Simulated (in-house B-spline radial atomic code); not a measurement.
# Pu⁵²⁺: excited configurations

Wanted: excitation energies of Pu⁵²⁺ as differences of total energies (ΔSCF).

The numbers are computed with in-house B-spline radial atomic code version 1 (Dirac-Hartree-Fock, average of configuration, Fermi nucleus, basis-set limit), except any that are marked as measured or tabulated.

### 1 Starting point

| Item | Value |
| --- | --- |
| element | plutonium (Z = 94) |
| charge | +52 |
| electrons | 42 |
| configuration | [Kr] 4d6 |
| Hamiltonian | Dirac-Coulomb |
| nucleus | Fermi, rms radius 5.895 fm |

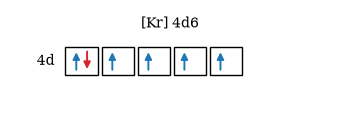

Occupation of the outer shells (arrows by Hund's rule).

The boxes draw the filling by Hund's rule, which heavy ions in jj coupling don't follow; these runs average over all states of the configuration.

Settings of the run:

```ini
Z = 94
electrons = 42.0
configuration = [Kr] 4d6
hamiltonian = dirac
method = hf
spin_polarised = False
nucleus = fermi
rms_radius = 5.8948
mass_number = 244
atomic_mass = 244.064204401
speed_of_light = 137.035999084
```

The reference is known from an earlier run: -27696.730955 hartree in all. Up to eight levels, counted from the top:

```csv
orbital,occupation,energy (eV),<r> (bohr)
3p3/2,4,-7214.79,0.1500
3d3/2,4,-6636.82,0.1294
3d5/2,6,-6432.53,0.1346
4s1/2,2,-3901.15,0.2877
4p1/2,2,-3726.00,0.2832
4p3/2,4,-3397.66,0.3099
4d3/2,2.4,-3140.30,0.2976
4d5/2,3.6,-3075.15,0.3050
```

### 2 Configuration [Kr] 4d5 7f1

Settings: those of step 1 with these lines changed.

```diff
@@ -2,3 +2,3 @@
 electrons = 42.0
-configuration = [Kr] 4d6
+configuration = [Kr] 4d5 7f1
 hamiltonian = dirac
```

From the run's result record (rounded, not every field):

```text
{
  "status": "converged",
  "scf [iteration, energy, orbital gradient]": [
    [1, -27453.8489473, 13.0],
    [2, -27609.9317239, 1.72],
    [3, -27612.9003077, 0.726],
    [4, -27613.4411882, 0.307],
    [5, -27613.5582943, 0.0468],
    [6, -27613.5609985, 0.000358],
    [7, -27613.5609986, 8.16e-06],
    [8, -27613.5609986, 1.13e-07]
  ],
  "energy [hartree]": {"total": -27613.5609987, "kinetic": 34601.3539469, "nuclear": -67344.4881445, "coulomb": 5498.40971435, "exact_exchange": -368.83651545},
  "breit [hartree]": {"gaunt": 44.14102, "retardation": -4.563737, "frequency_dependence": -1.121964},
  "qed [hartree]": {"self_energy": 37.21805, "uehling": -9.58496, "wichmann_kroll": 0.5231356},
  "total_with_corrections [hartree]": -27546.9127437,
  "orbitals [hartree, bohr; first row names the columns]": [
    ["name", "occ", "eps", "<r>"],
    ["1s1/2", 2.0, -4610.1403, 0.013227],
    ["2s1/2", 2.0, -957.23266, 0.054647],
    ["2p1/2", 2.0, -926.43463, 0.04417],
    ["2p3/2", 4.0, -769.55349, 0.054612],
    ["3s1/2", 2.0, -318.85235, 0.14088],
    ["3p1/2", 2.0, -305.11299, 0.13216],
    ["3p3/2", 4.0, -267.45164, 0.14989],
    ["3d3/2", 4.0, -246.27904, 0.12923],
    ["3d5/2", 6.0, -238.75167, 0.13444],
    ["4s1/2", 2.0, -145.10162, 0.28684],
    ["4p1/2", 2.0, -138.6475, 0.28231],
    ["4p3/2", 4.0, -126.48609, 0.30879],
    ["4d3/2", 2.0, -117.17183, 0.29618],
    ["4d5/2", 3.0, -114.75352, 0.30351],
    ["7f5/2", 0.42857, -30.811607, 1.1769],
    ["7f7/2", 0.57143, -30.701276, 1.1817]
  ],
  "sum_r [bohr^k]": {"-1": 716.6084, "1": 7.96769, "2": 3.311355},
  "energy_minus_base [hartree]": 83.169956,
  "energy_minus_base_with_corrections [hartree]": 83.0895684
}
```

Run time: 1.3 s. Hardware: 1 thread, shared host.

energy_minus_base is the energy less that of the reference run.

### 3 Run with [Ar] 3d9 4s2 4p6 4d6 6s1

Settings: those of step 2 with these lines changed.

```diff
@@ -2,3 +2,3 @@
 electrons = 42.0
-configuration = [Kr] 4d5 7f1
+configuration = [Ar] 3d9 4s2 4p6 4d6 6s1
 hamiltonian = dirac
```

Main fields:

```text
{
  "status": "converged",
  "scf [iteration, energy, orbital gradient]": [
    [1, -27351.1311971, 12.4],
    [2, -27506.6592001, 1.51],
    [3, -27509.4253836, 0.643],
    [4, -27509.9331975, 0.274],
    [5, -27510.0448598, 0.0402],
    [6, -27510.0472356, 0.000342],
    [7, -27510.0472358, 7.21e-06],
    [8, -27510.0472358, 8.86e-08]
  ],
  "energy [hartree]": {"total": -27510.0472358, "kinetic": 34509.9152783, "nuclear": -67085.428646, "coulomb": 5426.9264301, "exact_exchange": -361.460298228},
  "breit [hartree]": {"gaunt": 43.92767, "retardation": -4.542615, "frequency_dependence": -1.121527},
  "qed [hartree]": {"self_energy": 37.272, "uehling": -9.599079, "wichmann_kroll": 0.5238717},
  "total_with_corrections [hartree]": -27443.5501739,
  "orbitals [hartree, bohr; first row names the columns]": [
    ["name", "occ", "eps", "<r>"],
    ["1s1/2", 2.0, -4613.1204, 0.013227],
    ["2s1/2", 2.0, -960.20012, 0.05463],
    ["2p1/2", 2.0, -929.4182, 0.044157],
    ["2p3/2", 4.0, -772.4788, 0.054584],
    ["3s1/2", 2.0, -320.52834, 0.14052],
    ["3p1/2", 2.0, -306.83948, 0.13179],
    ["3p3/2", 4.0, -268.93689, 0.14942],
    ["3d3/2", 3.6, -248.31581, 0.12855],
    ["3d5/2", 5.4, -240.72164, 0.13372],
    ["4s1/2", 2.0, -145.51359, 0.28566],
    ["4p1/2", 2.0, -139.10952, 0.28103],
    ["4p3/2", 4.0, -126.817, 0.30742],
    ["4d3/2", 2.4, -117.47173, 0.29468],
    ["4d5/2", 3.6, -115.0189, 0.30203],
    ["6s1/2", 1.0, -52.356948, 0.76291]
  ],
  "sum_r [bohr^k]": {"-1": 713.8528, "1": 7.690013, "2": 2.453939},
  "energy_minus_base [hartree]": 186.683719,
  "energy_minus_base_with_corrections [hartree]": 186.452138
}
```

It took 0.98 s on 1 thread, shared host.

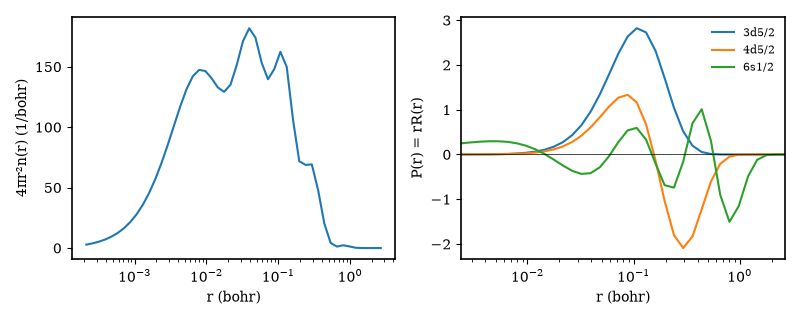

Radial density (left) and the radial functions of 3d5/2, 4d5/2, 6s1/2 (right).

Clear maxima of the radial density (full grid of the record): 0.0079, 0.039, 0.11, 0.80 bohr.

### 4 [Ar] 3d10 4s2 4p5 4d6 8d1

Settings: those of step 3 with these lines changed.

```diff
@@ -2,3 +2,3 @@
 electrons = 42.0
-configuration = [Ar] 3d9 4s2 4p6 4d6 6s1
+configuration = [Ar] 3d10 4s2 4p5 4d6 8d1
 hamiltonian = dirac
```

Main fields:

```text
{
  "status": "converged",
  "scf [iteration, energy, orbital gradient]": [
    [1, -27433.7125326, 13.8],
    [2, -27588.7809857, 1.7],
    [3, -27591.7066246, 0.719],
    [4, -27592.2392476, 0.304],
    [5, -27592.3544518, 0.0463],
    [6, -27592.3571246, 0.000546],
    [7, -27592.3571249, 5.15e-06],
    [8, -27592.3571249, 5.8e-08]
  ],
  "energy [hartree]": {"total": -27592.3571249, "kinetic": 34564.8105088, "nuclear": -67276.0581753, "coulomb": 5485.56089166, "exact_exchange": -366.670350073},
  "breit [hartree]": {"gaunt": 44.03171, "retardation": -4.549284, "frequency_dependence": -1.113054},
  "qed [hartree]": {"self_energy": 37.19253, "uehling": -9.582024, "wichmann_kroll": 0.5229286},
  "total_with_corrections [hartree]": -27525.8176385,
  "orbitals [hartree, bohr; first row names the columns]": [
    ["name", "occ", "eps", "<r>"],
    ["1s1/2", 2.0, -4610.7236, 0.013226],
    ["2s1/2", 2.0, -957.51579, 0.054644],
    ["2p1/2", 2.0, -926.74559, 0.04417],
    ["2p3/2", 4.0, -769.82863, 0.054614],
    ["3s1/2", 2.0, -319.09722, 0.14089],
    ["3p1/2", 2.0, -305.33704, 0.13229],
    ["3p3/2", 4.0, -267.68252, 0.15007],
    ["3d3/2", 4.0, -246.54773, 0.12922],
    ["3d5/2", 6.0, -239.02213, 0.13444],
    ["4s1/2", 2.0, -145.172, 0.28681],
    ["4p1/2", 1.6667, -138.95, 0.28214],
    ["4p3/2", 3.3333, -126.79722, 0.30852],
    ["4d3/2", 2.4, -117.31916, 0.29616],
    ["4d5/2", 3.6, -114.90217, 0.30346],
    ["8d3/2", 0.4, -24.593381, 1.5627],
    ["8d5/2", 0.6, -24.373212, 1.5773]
  ],
  "sum_r [bohr^k]": {"-1": 715.8804, "1": 8.359625, "2": 4.505282},
  "energy_minus_base [hartree]": 104.37383,
  "energy_minus_base_with_corrections [hartree]": 104.184674
}
```

Wall time 1.2 s (1 thread, shared host).

### 5 [Kr] 4d5 6d1

Settings: those of step 4 with these lines changed.

```diff
@@ -2,3 +2,3 @@
 electrons = 42.0
-configuration = [Ar] 3d10 4s2 4p5 4d6 8d1
+configuration = [Kr] 4d5 6d1
 hamiltonian = dirac
```

Main fields:

```text
{
  "status": "converged",
  "scf [iteration, energy, orbital gradient]": [
    [1, -27469.3514115, 13.0],
    [2, -27624.501883, 1.71],
    [3, -27627.4292802, 0.723],
    [4, -27627.9633326, 0.306],
    [5, -27628.0790479, 0.0464],
    [6, -27628.0817159, 0.000331],
    [7, -27628.081716, 8.13e-06],
    [8, -27628.081716, 9.57e-08]
  ],
  "energy [hartree]": {"total": -27628.081716, "kinetic": 34616.5082797, "nuclear": -67390.7073378, "coulomb": 5515.07590432, "exact_exchange": -368.958562273},
  "breit [hartree]": {"gaunt": 44.16135, "retardation": -4.567331, "frequency_dependence": -1.122001},
  "qed [hartree]": {"self_energy": 37.21795, "uehling": -9.584757, "wichmann_kroll": 0.5231247},
  "total_with_corrections [hartree]": -27561.4166738,
  "orbitals [hartree, bohr; first row names the columns]": [
    ["name", "occ", "eps", "<r>"],
    ["1s1/2", 2.0, -4609.645, 0.013227],
    ["2s1/2", 2.0, -956.76582, 0.054649],
    ["2p1/2", 2.0, -925.95915, 0.044172],
    ["2p3/2", 4.0, -769.08785, 0.054614],
    ["3s1/2", 2.0, -318.4526, 0.14089],
    ["3p1/2", 2.0, -304.7078, 0.13218],
    ["3p3/2", 4.0, -267.05527, 0.14991],
    ["3d3/2", 4.0, -245.8722, 0.12924],
    ["3d5/2", 6.0, -238.34806, 0.13446],
    ["4s1/2", 2.0, -144.74695, 0.2869],
    ["4p1/2", 2.0, -138.29211, 0.28237],
    ["4p3/2", 4.0, -126.13631, 0.30887],
    ["4d3/2", 2.0, -116.822, 0.29623],
    ["4d5/2", 3.0, -114.40551, 0.30357],
    ["6d3/2", 0.4, -45.604985, 0.81966],
    ["6d5/2", 0.6, -45.046824, 0.8305]
  ],
  "sum_r [bohr^k]": {"-1": 717.1001, "1": 7.615386, "2": 2.507092},
  "energy_minus_base [hartree]": 68.6492386,
  "energy_minus_base_with_corrections [hartree]": 68.5856383
}
```

Run time: 0.97 s. Hardware: 1 thread, shared host.

### 6 Run with [Ar] 3d9 4s2 4p6 4d6 4f1

Settings: those of step 5 with these lines changed.

```diff
@@ -2,3 +2,3 @@
 electrons = 42.0
-configuration = [Kr] 4d5 6d1
+configuration = [Ar] 3d9 4s2 4p6 4d6 4f1
 hamiltonian = dirac
```

Main fields:

```text
{
  "status": "converged",
  "scf [iteration, energy, orbital gradient]": [
    [1, -27399.9869682, 12.4],
    [2, -27556.408451, 1.54],
    [3, -27559.5428952, 0.648],
    [4, -27560.1072923, 0.274],
    [5, -27560.2281112, 0.042],
    [6, -27560.2309949, 0.000339],
    [7, -27560.2309951, 9.08e-06],
    [8, -27560.2309951, 1.07e-07]
  ],
  "energy [hartree]": {"total": -27560.2309951, "kinetic": 34548.40638, "nuclear": -67249.5910187, "coulomb": 5504.13908036, "exact_exchange": -363.185436827},
  "breit [hartree]": {"gaunt": 43.91257, "retardation": -4.54378, "frequency_dependence": -1.121234},
  "qed [hartree]": {"self_energy": 37.22616, "uehling": -9.587672, "wichmann_kroll": 0.5232829},
  "total_with_corrections [hartree]": -27493.7849743,
  "orbitals [hartree, bohr; first row names the columns]": [
    ["name", "occ", "eps", "<r>"],
    ["1s1/2", 2.0, -4611.2022, 0.013227],
    ["2s1/2", 2.0, -958.11499, 0.054627],
    ["2p1/2", 2.0, -927.3772, 0.044153],
    ["2p3/2", 4.0, -770.40565, 0.05458],
    ["3s1/2", 2.0, -318.43543, 0.1406],
    ["3p1/2", 2.0, -304.75596, 0.13186],
    ["3p3/2", 4.0, -266.8956, 0.14953],
    ["3d3/2", 3.6, -246.24824, 0.12866],
    ["3d5/2", 5.4, -238.66069, 0.13384],
    ["4s1/2", 2.0, -143.99456, 0.28667],
    ["4p1/2", 2.0, -137.59952, 0.28207],
    ["4p3/2", 4.0, -125.42125, 0.3087],
    ["4d3/2", 2.4, -116.04847, 0.29615],
    ["4d5/2", 3.6, -113.62392, 0.30359],
    ["4f5/2", 0.42857, -103.02717, 0.27332],
    ["4f7/2", 0.57143, -102.28624, 0.27655]
  ],
  "sum_r [bohr^k]": {"-1": 715.599, "1": 7.222412, "2": 1.903415},
  "energy_minus_base [hartree]": 136.499959,
  "energy_minus_base_with_corrections [hartree]": 136.217338
}
```

Run time: 1.1 s. Hardware: 1 thread, shared host.

### 7 All configurations in order

| net move | configuration | energy above the reference (eV) | with Breit, QED, recoil (eV) | largest <r> (bohr) |
| --- | --- | --- | --- | --- |
| 4d → 6d | [Kr] 4d5 6d1 | 1868.04 | 1866.31 | 0.831 |
| 4d → 7f | [Kr] 4d5 7f1 | 2263.17 | 2260.98 | 1.18 |
| 4p → 8d | [Ar] 3d10 4s2 4p5 4d6 8d1 | 2840.16 | 2835.01 | 1.58 |
| 3d → 4f | [Ar] 3d9 4s2 4p6 4d6 4f1 | 3714.35 | 3706.66 | 0.309 |
| 3d → 6s | [Ar] 3d9 4s2 4p6 4d6 6s1 | 5079.92 | 5073.62 | 0.763 |

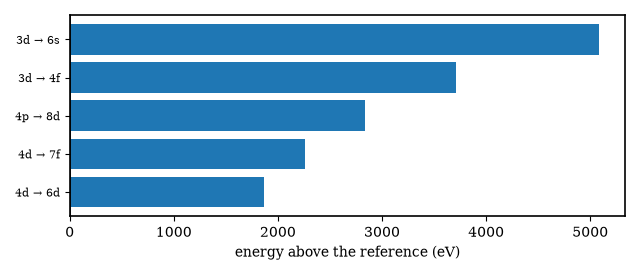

The configurations in order of energy, labelled by the net move of electrons.

Quantum defects of the promoted electron, δ = n − ζ/√(−2ε) with ζ = 53 and ε its orbital energy in hartree:

| promotion | δ |
| --- | --- |
| 4d → 6d | 0.430 |
| 4d → 7f | 0.242 |
| 4p → 8d | 0.423 |
| 3d → 6s | 0.821 |

At the bottom stands 4d → 6d (1868.04 eV), at the top 3d → 6s (5079.92 eV). Koopmans' estimate of the ionisation threshold is 3075.15 eV; 2 configurations exceed it by over 2 % and could autoionise. Of those tabulated, the defect is largest for 6s (0.82) and least for 7f (0.24). Two partly filled shells share a symmetry and can mix in the average, which may lower the energy, for: 4d → 6d; 4p → 8d; 3d → 4f; 3d → 6s. These are averages over configurations, without correlation, not spectroscopic levels.
